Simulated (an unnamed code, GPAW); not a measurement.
# Polarisability and absorbance of two-dimensional SnSeO (model structure)

Wanted: the polarisability per area and the absorbance of a SnSeO (model structure) sheet. The cell was made here by substitution or stacking, whether or not such a phase is known. The cell is first relaxed with the unnamed code.

Program: GPAW 26.7.0. Level of theory: DFT, revPBE, plane-wave PAW (GPAW data sets), scalar-relativistic, RPA, optical limit. Results are calculated unless marked as measured.

### 1. Starting point

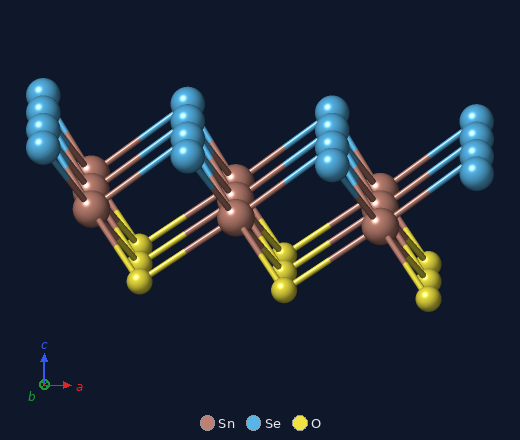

The starting structure, seen nearly edge on (tin pink, selenium blue, oxygen yellow). 3×3×1 cells are drawn. Bonds to atoms that aren't drawn are left out. Some periodic images of atoms are drawn too.

The cell holds 3 atoms: 1 Sn, 1 Se and 1 O. Cell: a = 3.398 Å, b = 3.398 Å, c = 29.285 Å, α = 90.0°, β = 90.0°, γ = 120.0°. All S replaced by O in a single layer of SnSeS. Vacuum lies along c. The height across the vacuum is the one that the program set for its solve, not the one typed.

### 2. Relaxation

Spectra hang on bond lengths, so the cell is first brought to its minimum.

This step: DFT, revPBE, plane-wave PAW, default files, scalar-relativistic, relaxation (unnamed code).

The input, input.yaml:

```yaml
crystal:
  lattice:
    - [3.3976117298, 2.9e-09, 0.0]
    - [-1.6988058674, 2.9424180687, 0.0]
    - [0.0, 0.0, 19.0352208]
  atoms:
    - { symbol: Sn, position: [0.3333333333, 0.6666666667, 0.49653545] }
    - { symbol: Se, position: [0.0, 0.0, 0.57203853] }
    - { symbol: O, position: [0.6666666667, 0.3333333333, 0.42796147] }
  periodic: [true, true, false]
kpoints:
  mp_grid: { grid: [8, 8, 1] }
scf:
  occupations: { method: fermi_dirac, width: 0.05 }
hamiltonian:
  xc: revpbe
output:
  forces: true
  stress: true
relax:
  f_tol: 0.02
  max_steps: 50
  cell: {}
```

On the command line:

```
> dft run input.yaml --threads 1 --pin off --max-ram 4096MiB --backend cpu --events-out ev --progress --plain --runs-dir out
```

Numbers of over 12 decimals in the logs are rounded to 6 here.

Output:

```text
Warning: crystal.periodic: the lattice vector that does not repeat stood 0.000° off the slab's normal, 19.035 Å along it as the deck builds it. The run solves the slab on a vector along the normal, 29.285 Å long, with every atom where it was (on the deck's vector they left 16.29 Å outside them, and the widest stretch free of ions among them is 1.44 Å). A fractional position that the run reports is one of the run's ce [...]
crystal.periodic: the lattice vector that does not repeat stood 0.000° off the slab's normal, 19.035 Å along it as the deck builds it. The run solves the slab on a vector along the normal, 29.285 Å long, with every atom where it was (on the deck's vector they left 16.29 Å outside them, and the widest stretch free of ions among them is 1.44 Å). A fractional position that the run reports is one of the run's cell, which [...]
Engine: dft, aarch64-unknown-linux-gnu
Pseudopotentials: kind: paw
Pseudopotential: Sn, paw, valence charge 14, recommended cutoff 420 eV (normal), Sn.paw
Pseudopotential: Se, paw, valence charge 16, recommended cutoff 420 eV (normal), Se.paw
Pseudopotential: O, paw, valence charge 6, recommended cutoff 420 eV (normal), O.paw
Functional definition: revPBE
  parameter kappa = 1.245
  parameter beta = 0.066725
  exchange = pbe_x(kappa = kappa, mu = beta*pi^2/3)
  correlation = pbe_c(beta = beta)
Crystal: 3 atoms, lattice volume = 292.769 Å³
Basis set: ecut = 420 eV, 5725 PW (Γ), exchange–correlation on 48×48×400 points (8 copies of the dense FFT grid, shifted against one another)
Bands: 22, of which v1, the nominal top of the filled ones, is band 18 counted from 1 (17 counted from 0)
Symmetry: 6 space group operations
Space group: P3m1 (ITA 156), of the structure as read, at distance tolerance 6.6e-5 Å
k-points: 10 of 64 (time reversal used)
Non-local potential: Sn, projectors of the file, l = 0: 2, l = 1: 2, l = 2: 2, l = 3: 2
Non-local potential: Se, projectors of the file, l = 0: 2, l = 1: 2, l = 2: 3, l = 3: 1
Non-local potential: O, projectors of the file, l = 0: 2, l = 1: 2, l = 2: 1
PAW form: soft (Blöchl's): semilocal exchange-correlation on the pseudo side does not see the compensation charge
PAW frozen core: Sn, regenerated for the run's functional, and the local potential with it (the file was generated under x = pbe(κ = 0.804, μ = 0.219515), c = pbe(β = 0.066725))
PAW frozen core: Se, regenerated for the run's functional, and the local potential with it (the file was generated under x = pbe(κ = 0.804, μ = 0.219515), c = pbe(β = 0.066725))
PAW frozen core: O, regenerated for the run's functional, and the local potential with it (the file was generated under x = pbe(κ = 0.804, μ = 0.219515), c = pbe(β = 0.066725))
PAW one-centre angular grid: Sn, 590 points (default); XC on 64 Gauss nodes
PAW one-centre angular grid: Se, 590 points (default); XC on 64 Gauss nodes
PAW one-centre angular grid: O, 110 points (default); XC on 64 Gauss nodes
Initial density: superposition of atomic densities (neutral atoms: chi_scale 0, normalization atom), corrected by the library's trained network
Initial wavefunctions: pseudopotential atomic-orbital guess
Functional: x = revpbe(κ = 1.245, μ = 0.219515), c = pbe(β = 0.066725)
SCF iter   1: F=—  HF=-12070.624749 eV  |F-HF|=—  |Δ(HF+E_count)|=         —  Δρ=1.72e-3  dr2=1.30e-2  ethr=1.77e-3  ⟨swp⟩=13.3  Hψ=1776  notcnv=0
preconditioner: auto → none  [insulator: Δε(μ)=1.893 eV  Ē_g=16.862 eV  σ=0.050 eV  W_gap=1.00  n_scr=16 (ndim 8)  ℏωp=11.1 eV  f_vac=0.794  D(μ)=0.00/eV (n_scr^D=0)  ε∞_Penn≈1.4]
SCF iter   2: F=—  HF=-12070.631494 eV  |F-HF|=—  |Δ(HF+E_count)|=   6.74e-3  Δρ=2.32e-3  dr2=7.79e-2  ethr=3.61e-5  ⟨swp⟩=5.1  Hψ=774  notcnv=0
SCF iter   3: F=—  HF=-12070.624769 eV  |F-HF|=—  |Δ(HF+E_count)|=   6.73e-3  Δρ=1.56e-3  dr2=1.78e-2  ethr=3.61e-5  ⟨swp⟩=4.2  Hψ=476  notcnv=0
SCF iter   4: F=—  HF=-12070.623139 eV  |F-HF|=—  |Δ(HF+E_count)|=   1.63e-3  Δρ=3.53e-4  dr2=6.77e-4  ethr=3.61e-5  ⟨swp⟩=3.0  Hψ=346  notcnv=0
SCF iter   5: F=—  HF=-12070.623241 eV  |F-HF|=—  |Δ(HF+E_count)|=   1.02e-4  Δρ=1.31e-4  dr2=4.53e-5  ethr=1.88e-6  ⟨swp⟩=3.7  Hψ=428  notcnv=0
SCF iter   6: F=—  HF=-12070.623332 eV  |F-HF|=—  |Δ(HF+E_count)|=   9.06e-5  Δρ=3.57e-5  dr2=2.53e-6  ethr=1.26e-7  ⟨swp⟩=3.5  Hψ=466  notcnv=0
SCF iter   7: F=—  HF=-12070.623347 eV  |F-HF|=—  |Δ(HF+E_count)|=   1.55e-5  Δρ=9.29e-6  dr2=1.81e-7  ethr=7.03e-9  ⟨swp⟩=3.9  Hψ=540  notcnv=0
SCF iter   8: F=-12070.623348 eV  HF=-12070.623348 eV  |F-HF|=1.64e-8  |Δ(HF+E_count)|=   5.05e-7  Δρ=2.28e-6  dr2=1.12e-8  ethr=2.78e-10  ⟨swp⟩=7.7  Hψ=1015  notcnv=0
SCF 1 converged in 8 iterations: F = -12070.623348 eV  dr2 = 1.12e-8
  greatest PAW one-centre occupation: 1.000 electrons in one spin orbital (limit 2), on the Se atom at site 1 (counted from 0), in its partial waves of l = 2
relax step   1: F+E_penalty+E_count = -12070.62334754 eV  Δ(F+E_penalty+E_count) = +0.000e0 eV  max|allowed force component| = 7.204e0 eV/Å  Δτ_max = 0.0000 Å  P = +10.694 N/m  Ω = 292.769 Å³  fix = [c, alpha, beta]  reactions: c +0.000 N/m  (8 SCF iters, dr2 threshold 1.00e-7 eV, accepted)
Crystal: 3 atoms, lattice volume = 296.985 Å³
Basis set: ecut = 420 eV, 5773 PW (Γ), exchange–correlation on 48×48×400 points (8 copies of the dense FFT grid, shifted against one another)
Initial density: handed on by an earlier stage of this run
Initial wavefunctions: those handed on with the density
SCF iter   1: F=—  HF=-12071.999525 eV  |F-HF|=—  |Δ(HF+E_count)|=         —  Δρ=9.45e-3  dr2=1.52e0  ethr=3.10e-3  ⟨swp⟩=10.9  Hψ=1400  notcnv=0
preconditioner: auto → none  [insulator: Δε(μ)=0.427 eV  Ē_g=16.816 eV  σ=0.050 eV  W_gap=0.97  n_scr=16 (ndim 8)  ℏωp=11.0 eV  f_vac=0.789  D(μ)=0.02/eV (n_scr^D=0)  ε∞_Penn≈1.4]
SCF iter   2: F=—  HF=-12073.692907 eV  |F-HF|=—  |Δ(HF+E_count)|=    1.69e0  Δρ=3.38e-2  dr2=2.25e1  ethr=3.10e-3  ⟨swp⟩=6.5  Hψ=644  notcnv=0  defer=1  recentre
preconditioner: auto → LDOS  [insulator: Δε(μ)=0.225 eV  Ē_g=17.204 eV  σ=0.050 eV  W_gap=0.64  n_scr=16 (ndim 8)  ℏωp=11.0 eV  f_vac=0.791  D(μ)=2.10/eV (n_scr^D=10)  ε∞_Penn≈1.4  β→1.0]
SCF iter   3: F=—  HF=-12071.836389 eV  |F-HF|=—  |Δ(HF+E_count)|=    1.86e0  Δρ=6.11e-3  dr2=4.94e-1  ethr=3.10e-3  ⟨swp⟩=5.0  Hψ=578  notcnv=0  defer=1
SCF iter   4: F=—  HF=-12071.758435 eV  |F-HF|=—  |Δ(HF+E_count)|=   7.80e-2  Δρ=3.00e-3  dr2=5.78e-2  ethr=1.37e-3  ⟨swp⟩=3.2  Hψ=409  notcnv=0
SCF iter   5: F=—  HF=-12071.746970 eV  |F-HF|=—  |Δ(HF+E_count)|=   1.15e-2  Δρ=8.83e-4  dr2=4.83e-3  ethr=1.60e-4  ⟨swp⟩=4.3  Hψ=542  notcnv=0
[...]
SCF iter   2: F=—  HF=-12071.864274 eV  |F-HF|=—  |Δ(HF+E_count)|=   6.83e-3  Δρ=1.92e-3  dr2=2.53e-2  ethr=1.51e-4  ⟨swp⟩=4.3  Hψ=584  notcnv=0
SCF iter   3: F=—  HF=-12071.857166 eV  |F-HF|=—  |Δ(HF+E_count)|=   7.11e-3  Δρ=1.07e-3  dr2=4.93e-3  ethr=7.03e-5  ⟨swp⟩=3.4  Hψ=422  notcnv=0
SCF iter   4: F=—  HF=-12071.856059 eV  |F-HF|=—  |Δ(HF+E_count)|=   1.11e-3  Δρ=3.15e-4  dr2=4.64e-4  ethr=1.37e-5  ⟨swp⟩=2.8  Hψ=375  notcnv=0
SCF iter   5: F=—  HF=-12071.855998 eV  |F-HF|=—  |Δ(HF+E_count)|=   6.08e-5  Δρ=9.78e-5  dr2=7.28e-5  ethr=1.29e-6  ⟨swp⟩=3.1  Hψ=384  notcnv=0
SCF iter   6: F=—  HF=-12071.855947 eV  |F-HF|=—  |Δ(HF+E_count)|=   5.09e-5  Δρ=4.49e-5  dr2=8.03e-6  ethr=2.02e-7  ⟨swp⟩=2.3  Hψ=308  notcnv=0
SCF iter   7: F=-12071.855948 eV  HF=-12071.855948 eV  |F-HF|=4.04e-7  |Δ(HF+E_count)|=   9.43e-7  Δρ=8.51e-6  dr2=1.96e-7  ethr=8.33e-10  ⟨swp⟩=6.3  Hψ=1281  notcnv=0
SCF 3 converged in 7 iterations: F = -12071.855948 eV  dr2 = 1.96e-7
relax step   3: F+E_penalty+E_count = -12071.85594843 eV  Δ(F+E_penalty+E_count) = -1.088e-1 eV  max|allowed force component| = 4.290e-1 eV/Å  Δτ_max = 0.0941 Å  P = +0.920 N/m  Ω = 320.160 Å³  energy of the carried Pulay correction = -8.225e-3 eV  fix = [c, alpha, beta]  reactions: c +0.000 N/m  (7 SCF iters, dr2 threshold 3.00e-7 eV, accepted)
[...]
relax step   4: F+E_penalty+E_count = -12071.86529789 eV  Δ(F+E_penalty+E_count) = -9.349e-3 eV  max|allowed force component| = 1.556e-1 eV/Å  Δτ_max = 0.0200 Å  P = +0.214 N/m  Ω = 321.521 Å³  energy of the carried Pulay correction = -8.614e-3 eV  fix = [c, alpha, beta]  reactions: c +0.000 N/m  (6 SCF iters, dr2 threshold 3.00e-7 eV, accepted)
[...]
relax step   5: F+E_penalty+E_count = -12071.86648189 eV  Δ(F+E_penalty+E_count) = -1.184e-3 eV  max|allowed force component| = 2.910e-2 eV/Å  Δτ_max = 0.0119 Å  P = -0.019 N/m  Ω = 321.713 Å³  energy of the carried Pulay correction = -8.669e-3 eV  fix = [c, alpha, beta]  reactions: c -0.000 N/m  (6 SCF iters, dr2 threshold 3.00e-7 eV, accepted)
[...]
relax step   6: F+E_penalty+E_count = -12071.86650927 eV  Δ(F+E_penalty+E_count) = -2.738e-5 eV  max|allowed force component| = 6.841e-4 eV/Å  Δτ_max = 0.0018 Å  P = +0.000 N/m  Ω = 321.750 Å³  energy of the carried Pulay correction = -8.680e-3 eV  fix = [c, alpha, beta]  reactions: c +0.000 N/m  (5 SCF iters, dr2 threshold 5.29e-8 eV, accepted)
[...]
relax step   7: F+E_penalty+E_count = -12071.88117281 eV  Δ(F+E_penalty+E_count) = -1.466e-2 eV  max|allowed force component| = 2.007e-3 eV/Å  Δτ_max = 0.0000 Å  P = +0.203 N/m  Ω = 321.750 Å³  fix = [c, alpha, beta]  reactions: c +0.000 N/m  stress off target by 2.03e-1 N/m on what of the cell is left free  SCF on the basis re-selected at this cell (its energy is not comparable with the rows above)  (9 SCF iters)
[...]
relax step   8: F+E_penalty+E_count = -12071.88106607 eV  Δ(F+E_penalty+E_count) = +1.067e-4 eV  max|allowed force component| = 1.047e-3 eV/Å  Δτ_max = 0.0034 Å  P = -0.008 N/m  Ω = 323.177 Å³  energy of the carried Pulay correction = -4.087e-4 eV  fix = [c, alpha, beta]  reactions: c -0.000 N/m  (5 SCF iters, dr2 threshold 6.32e-8 eV, accepted)
iter 1 solved again at ethr=1.38e-6 eV; its pass at ethr=3.10e-3 eV (dr2=4.99e-4 eV) is discarded
SCF iter   1: F=—  HF=-12071.878951 eV  |F-HF|=—  |Δ(HF+E_count)|=         —  Δρ=6.91e-5  dr2=4.48e-7  ethr=1.38e-6  ⟨swp⟩=4.8  Hψ=2329  notcnv=0
eigensolver tolerance schedule: the retry pair's looser diagonalisation over-reported the residual by 1112.35 of it (diagonalisation noise at 0.99 of the residual, at the tolerance the schedule requests for it); recorded, not acted on — ethr = c·dr2/N_el stays at c = 1.0e-1
preconditioner: auto → LDOS  [insulator: Δε(μ)=0.408 eV  Ē_g=16.681 eV  σ=0.050 eV  W_gap=0.58  n_scr=16 (ndim 8)  ℏωp=10.5 eV  f_vac=0.795  D(μ)=0.40/eV (n_scr^D=4)  ε∞_Penn≈1.4  β→1.0]
SCF iter   2: F=—  HF=-12071.881489 eV  |F-HF|=—  |Δ(HF+E_count)|=   2.54e-3  Δρ=6.09e-6  dr2=2.27e-7  ethr=1.24e-9  ⟨swp⟩=5.5  Hψ=747  notcnv=0
SCF iter   3: F=—  HF=-12071.881475 eV  |F-HF|=—  |Δ(HF+E_count)|=   1.46e-5  Δρ=6.39e-6  dr2=1.64e-7  ethr=6.30e-10  ⟨swp⟩=3.7  Hψ=523  notcnv=0
SCF iter   4: F=—  HF=-12071.881488 eV  |F-HF|=—  |Δ(HF+E_count)|=   1.36e-5  Δρ=1.11e-6  dr2=2.21e-8  ethr=4.56e-10  ⟨swp⟩=2.7  Hψ=290  notcnv=0
SCF iter   5: F=—  HF=-12071.881489 eV  |F-HF|=—  |Δ(HF+E_count)|=   8.77e-7  Δρ=8.75e-7  dr2=4.09e-9  ethr=6.15e-11  ⟨swp⟩=3.5  Hψ=405  notcnv=0
SCF iter   6: F=—  HF=-12071.881490 eV  |F-HF|=—  |Δ(HF+E_count)|=   4.10e-7  Δρ=2.97e-7  dr2=2.77e-10  ethr=1.13e-11  ⟨swp⟩=2.4  Hψ=336  notcnv=0
SCF iter   7: F=—  HF=-12071.881490 eV  |F-HF|=—  |Δ(HF+E_count)|=   9.94e-8  Δρ=6.78e-8  dr2=1.99e-11  ethr=1.00e-12  ⟨swp⟩=3.2  Hψ=379  notcnv=0
SCF iter   8: F=-12071.881490 eV  HF=-12071.881490 eV  |F-HF|=1.42e-8  |Δ(HF+E_count)|=   6.00e-9  Δρ=1.15e-8  dr2=3.81e-13  ethr=1.00e-12  ⟨swp⟩=9.4  Hψ=1279  notcnv=0
SCF 9 converged in 8 iterations: F = -12071.881490 eV  dr2 = 3.81e-13
relax step   9: F+E_penalty+E_count = -12071.88148981 eV  Δ(F+E_penalty+E_count) = -4.237e-4 eV  max|allowed force component| = 1.235e-3 eV/Å  Δτ_max = 0.0000 Å  P = -0.007 N/m  Ω = 323.177 Å³  fix = [c, alpha, beta]  reactions: c -0.000 N/m  stress off target by 6.64e-3 N/m on what of the cell is left free  SCF on the basis re-selected at this cell (its energy is not comparable with the rows above)  (8 SCF iters)
basis re-selected at this cell: Δ(F+E_penalty+E_count) = -4.237e-4 eV, ΔP = +0.002 N/m vs the last step (what re-selecting the basis moved, of the pressure what is left beyond the Pulay correction that the steps carried, after the strain that the cell walked since its last selection, with what the two solves' SCF thresholds leave and, on support functions, any second-order correction that the steps lacked; it is no m [...]
SCF converged after 8 iterations
Free energy (F): -12071.881490 eV
Harris-Foulkes:  -12071.881490 eV  (|F-HF|=1.42e-8)
Internal energy: -12071.878178 eV  (E = F + TS)
E sigma→0 (E₀):  -12071.879834 eV
Entropy (-TS):   -0.003312 eV (-1.104 meV/atom)
Fermi energy:    -5.361289 eV
--- Per-component energies (eV) ---
  E_band       = -987.238343
  E_kinetic    = 478.412395
  E_local      = -67452.201323  (includes V_loc(G=0)·N_el)
  E_nonlocal   = -581.008636
  E_hartree    = 33515.838858
  E_xc         = -558.866175
  E_vxc        = -285.045930  (∫ρ·V_xc dr)
  E_paw        = -6221.966088  (= ΣΔE_a)
  E_vpaw       = -179.074285  (= ΣTr[D̂ρ^β])
  E_aug_tail   = 0.001733  (compensation charges beyond the density's cutoff)
  E_ewald      = 28748.104942
  E_core_change = -0.193885  (= ΣΔE_core)
  E_smearing   = -0.003312  (= −TS)
  E_closure    = -0.000000  (closes the sum)
  Σ components = -12071.881490   (vs F -12071.881490, Δ=0.00e0)
--- Forces (eV/Å), atoms counted from 1 ---
  atom   1  Sn    -0.00000000     0.00000000    -0.00023408
  atom   2  Se     0.00000000    -0.00000000    -0.00100071
  atom   3  O      0.00000000     0.00000000     0.00123477
  max |Σ_I F_I| component: 2.83e-8 eV/Å
--- 2D stress c σ (N/m, compression-positive) ---
       -0.006644      -0.000000      -0.000000
       -0.000000      -0.006644       0.000000
       -0.000000       0.000000      -0.000000
  P = ½ c Tr σ = -0.0066 N/m
--- Relaxed structure (7 steps of the walk, 7 accepted, 2 SCFs on fresh bases) ---
  F+E_penalty+E_count = -12071.88148981 eV   max|allowed force component| = 1.235e-3 eV/Å   (the final SCF, on the basis selected at the relaxed cell)
  cell:  # Å, volume = 323.1772 Å³
    - [3.569701, 3.0399254242955685e-9, 0]
    - [-1.784851, 3.091452, 0]
    - [0, 0, 29.285077]
  atoms:
    - { symbol: Sn, position: [0.333333, 0.666667, 0.315462] }
    - { symbol: Se, position: [-4.2700659873739274e-19, 4.2700659873739563e-19, 0.373162] }
    - { symbol: O, position: [0.666667, 0.333333, 0.284120] }
```

It took 50 s on 1 thread of Arm Neoverse V1, shared host; peak memory 0.47 GiB.

With the open boundary the program solves in a cell lengthened to 29.3 Å along the normal; volumes below are of that cell.

Relaxation path:

```csv
step,energy less that of the first step (eV),largest force component (eV/Å),volume (Å³)
1,0.0000,7.2039,292.77
2,-1.1238,0.4768,296.98
3,-1.2326,0.4290,320.16
4,-1.2420,0.1556,321.52
5,-1.2431,0.0291,321.71
6,-1.2432,0.0007,321.75
7*,-1.2578,0.0020,321.75
8,-1.2577,0.0010,323.18
9*,-1.2581,0.0012,323.18
```

Relaxation steps marked * repeat the geometry before them on a plane-wave basis chosen anew for their cell, so energy and pressure can jump there.

The run keeps the 6 symmetry operations that it works with, so distortions that break them were not tested.

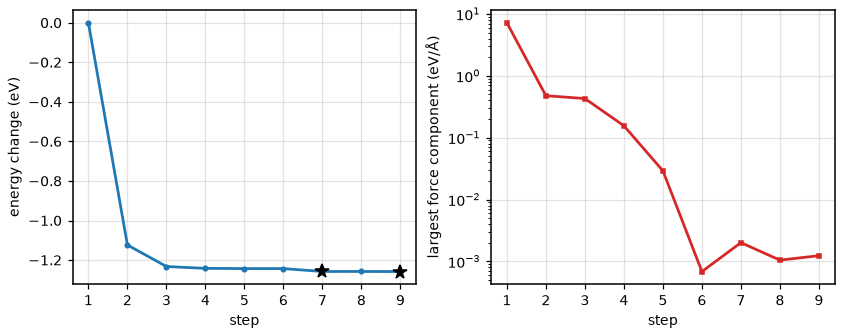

Energy and largest force along the relaxation. Stars mark steps on a basis chosen anew.

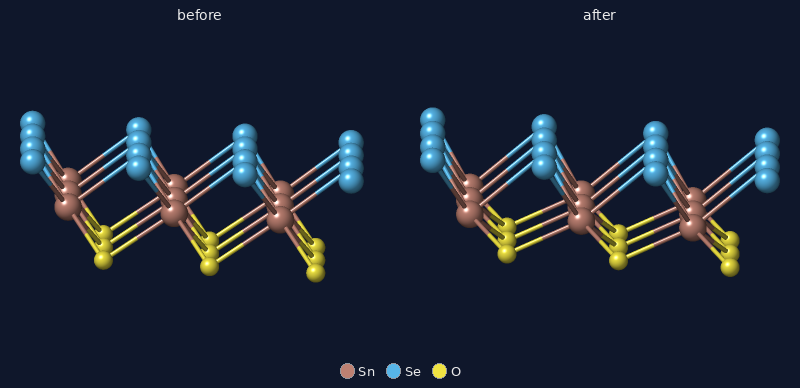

The structure before and after the relaxation, drawn at the same scale. Bonds to atoms that aren't drawn are left out.

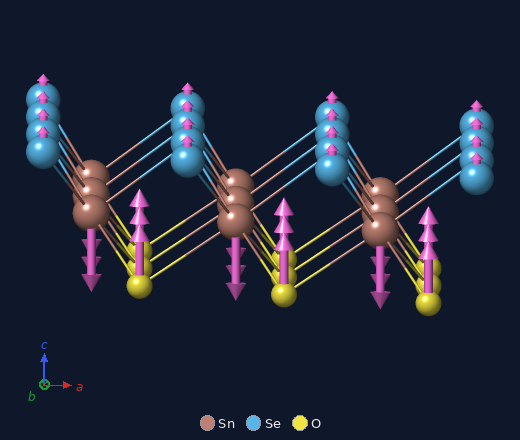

Displacements in the relaxation, exaggerated, measured against the changing cell; the longest in the cell stands for 0.21 Å. Bonds to atoms that aren't drawn are left out. 3×3×1 cells are drawn. Some periodic images of atoms are drawn too.

```csv
cell as run,before,after,change
a (Å),3.398,3.570,+5.1 %
b (Å),3.398,3.570,+5.1 %
```

The atoms that moved most (Å, along periodic axes as changes of fractional coordinates times the final cell, across vacuum about the mean position):

```csv
atom,dx,dy,dz,length
Sn1,0.000,0.000,-0.213,0.213
O3,0.000,0.000,0.174,0.174
Se2,0.000,0.000,0.039,0.039
```

The relaxed structure:

```
Sn Se O
1.0
     3.56970    0.00000    0.00000
    -1.78485    3.09145    0.00000
     0.00000    0.00000   29.28508
Sn Se O
1 1 1
Direct
  0.33333 0.66667 0.31546
  0.00000 0.00000 0.37316
  0.66667 0.33333 0.28412
```

The relaxation ends with a largest force component of 0.0012 eV/Å.

(Part 1 of 2 ends here.)

[Machine, clock and banner lines and Python warnings are left out of the logs.]

[Logs are printed without paths, hosts, clocks, repeated set-up lines and the standing remarks that a program may print on its own settings, such as how far it seeks lower states.]

[Hosts, paths, dates, database ids (printed as entryN), source tags and the programs' standing remarks are cut or masked in the printed files.]
